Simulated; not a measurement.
Run report: HCl, geometry relaxation

The run: geometry relaxation of HCl. Method and program: RKS PBE0-D4/def2-TZVP.

Figures and captions count atoms from 1; the log counts them from 0 in places.

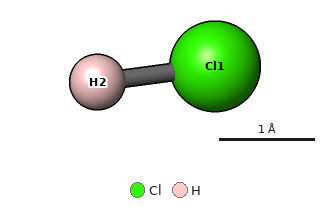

**Figure 1.** The starting structure (ball-and-stick view, seen at a tilt; atoms are numbered from 1 in the order of the input).

**Input**
```yaml
crystal:
  periodic: [false, false, false]
  atoms:
    - {symbol: Cl, position_ang: [0.660100, -2.999147, 0.018464]}
    - {symbol: H, position_ang: [0.665322, -2.189629, 1.038833]}
basis:
  gaussian: {orbitals: def2-TZVP}
hamiltonian: {xc: pbe0, dispersion: d4}
relax: {f_tol: 0.005, max_steps: 200}
```

Hardware: 8 threads of Arm Neoverse V1, 23 GiB of memory available, shared host.

Launch command:
```bash
dft run in.yaml --threads 8 --pin off --events-out ev --progress --plain --max-ram 19148MiB
```

**Output**
```
Functional definition: PBE0
  name "PBE0"
  cite "Adamo & Barone, J. Chem. Phys. 110, 6158 (1999) doi:10.1063/1.478522"
  cite "Perdew, Burke & Ernzerhof, Phys. Rev. Lett. 77, 3865 (1996) doi:10.1103/PhysRevLett.77.3865"
  parent pbe
  parameter a = 0.25
  parameter kappa = 0.804
  parameter beta = 0.06672455060314922
  exchange = (1 - a)*pbe_x(kappa = kappa, mu = beta*pi^2/3) + a*exact_x
  correlation = pbe_c(beta = beta)
312 factors; their error is unknown
mean field evaluation 1: about -12535.0481 eV, gradient 9.4e0 eV
mean field evaluation 2: about -12535.1236 eV, gradient 8.9e0 eV
mean field evaluation 4: about -12535.2691 eV, gradient 2.3e-1 eV
mean field evaluation 8: about -12535.3078 eV, gradient 6.1e-4 eV
mean field -12535.30778070 eV, -460.6640642039 hartree, gradient 4.3e-5 eV, S^2 0.000000; 0 other end points of the search recorded, 0 dependent functions left out
the calculation of the forces begins
reference -12535.30779617 eV, -460.6640647724 hartree; 9, 9 occupied and 34, 34 virtual orbitals, 312 factors
relax step   1: F+E_penalty+E_count = -12535.31237693 eV  Δ(F+E_penalty+E_count) = +0.000e0 eV  max|allowed force component| = 5.621e-1 eV/Å  Δτ_max = 0.0000 Å  (21 SCF iters, accepted)
these checks for a lower state are left out or cut short: starts, cluster_reference, orbital_swaps, neighbouring_geometries, increment
312 factors; their error is unknown
mean field evaluation 16: about -12535.3151 eV, gradient 9.2e-6 eV
mean field -12535.31507192 eV, -460.6643321513 hartree, gradient 9.5e-6 eV, S^2 0.000000; 0 other end points of the search recorded, 0 dependent functions left out
the calculation of the forces begins
reference -12535.31508731 eV, -460.6643327169 hartree; 9, 9 occupied and 34, 34 virtual orbitals, 312 factors
relax step   2: F+E_penalty+E_count = -12535.31965715 eV  Δ(F+E_penalty+E_count) = -7.280e-3 eV  max|allowed force component| = 2.302e-1 eV/Å  Δτ_max = 0.0072 Å  (25 SCF iters, accepted)
these checks for a lower state are left out or cut short: starts, cluster_reference, orbital_swaps, neighbouring_geometries, increment
312 factors; their error is unknown
mean field -12535.31645659 eV, -460.6643830368 hartree, gradient 1.0e-5 eV, S^2 0.000000; 0 other end points of the search recorded, 0 dependent functions left out
the calculation of the forces begins
reference -12535.31647193 eV, -460.6643836007 hartree; 9, 9 occupied and 34, 34 virtual orbitals, 312 factors
relax step   3: F+E_penalty+E_count = -12535.32103421 eV  Δ(F+E_penalty+E_count) = -1.377e-3 eV  max|allowed force component| = 9.157e-3 eV/Å  Δτ_max = 0.0048 Å  (25 SCF iters, accepted)
these checks for a lower state are left out or cut short: starts, cluster_reference, orbital_swaps, neighbouring_geometries, increment
312 factors; their error is unknown
mean field evaluation 32: about -12535.3165 eV, gradient 2.8e-5 eV
mean field -12535.31645822 eV, -460.6643830968 hartree, gradient 2.8e-5 eV, S^2 0.000000; 0 other end points of the search recorded, 0 dependent functions left out
the calculation of the forces begins
reference -12535.31647356 eV, -460.6643836607 hartree; 9, 9 occupied and 34, 34 virtual orbitals, 312 factors
relax step   4: F+E_penalty+E_count = -12535.32103619 eV  Δ(F+E_penalty+E_count) = -1.987e-6 eV  max|allowed force component| = 2.186e-3 eV/Å  Δτ_max = 0.0002 Å  (16 SCF iters, accepted)
```

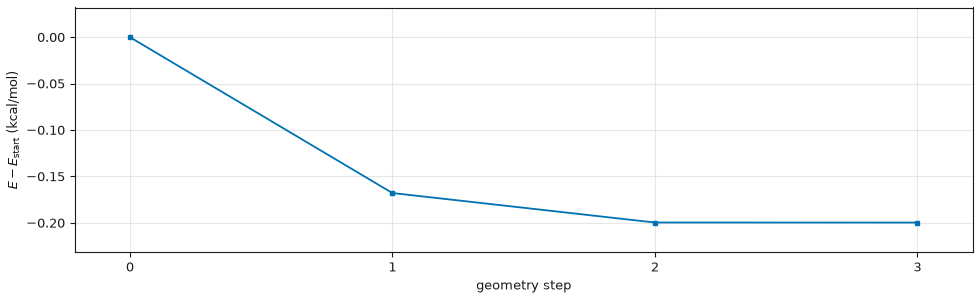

**Figure 2.** Progress of the relaxation, step by step (the first geometry is step 0 here and step 1 in the log). The largest moves after the best rigid fit, 0.012 Å, are those of Cl1 and H2. By element the largest moves are Cl 0.012 Å, H 0.012 Å. Distances before and after: Cl1–H2 1.302 → 1.279 Å. After 3 geometry steps the energy has fallen by 0.20 kcal/mol. The largest force component goes from 0.56 to 0.0022 eV/Å. (Atoms are counted from 1 in the order of the input.)

```
312 factors; their error is unknown
mean field -12535.31645822 eV, -460.6643830968 hartree, gradient 2.8e-5 eV, S^2 0.000000; 1 other end points of the search recorded, 0 dependent functions left out
the calculation of the forces begins
reference -12535.31647356 eV, -460.6643836607 hartree; 9, 9 occupied and 34, 34 virtual orbitals, 312 factors
Total energy: -12535.32105154 eV, -460.6645518983 hartree
Atom 0 at     0.660147    -2.991831     0.027685 Å, force     0.000011     0.001735     0.002186 eV/Å
Atom 1 at     0.665275    -2.196945     1.029612 Å, force    -0.000011    -0.001735    -0.002186 eV/Å
Dipole moment:     0.001053     0.163229     0.205745 e Å
```

**Trajectory as extended XYZ (Å, eV, eV/Å), 4 frames, from step=1 to step=4**
```
2
Properties=species:S:1:pos:R:3:forces:R:3 step=1 energy=-12535.31238
Cl    0.6601   -2.9991    0.0185    0.0029   0.4459   0.5621
H     0.6653   -2.1896    1.0388   -0.0029  -0.4459  -0.5621
2
Properties=species:S:1:pos:R:3:forces:R:3 step=2 energy=-12535.31966
Cl    0.6601   -2.9947    0.0241    0.0012   0.1826   0.2302
H     0.6653   -2.1941    1.0332   -0.0012  -0.1826  -0.2302
2
Properties=species:S:1:pos:R:3:forces:R:3 step=3 energy=-12535.32103
Cl    0.6601   -2.9917    0.0279    0.0000  -0.0073  -0.0092
H     0.6653   -2.1971    1.0294    0.0000   0.0073   0.0092
2
Properties=species:S:1:pos:R:3:forces:R:3 step=4 energy=-12535.32104
Cl    0.6601   -2.9918    0.0277    0.0000   0.0017   0.0022
H     0.6653   -2.1969    1.0296    0.0000  -0.0017  -0.0022
```

**Key numbers**

- outcome: converged
- total energy: −12535.3211 eV
- mean-field energy: −12535.3165 eV
- dispersion energy: −0.0046 eV
- SCF solution under orbital rotations: stable
- largest force (length of the vector) at the end: 0.003 eV/Å
- dipole moment: 1.26 D
- peak memory: 0.54 GiB

Time and hardware: the PBE0-D4/def2-TZVP relaxation behind this (2 atoms in its input) took 0.5 s of wall time on 8 threads of Arm Neoverse V1. The machine was shared, and the program was a development build.
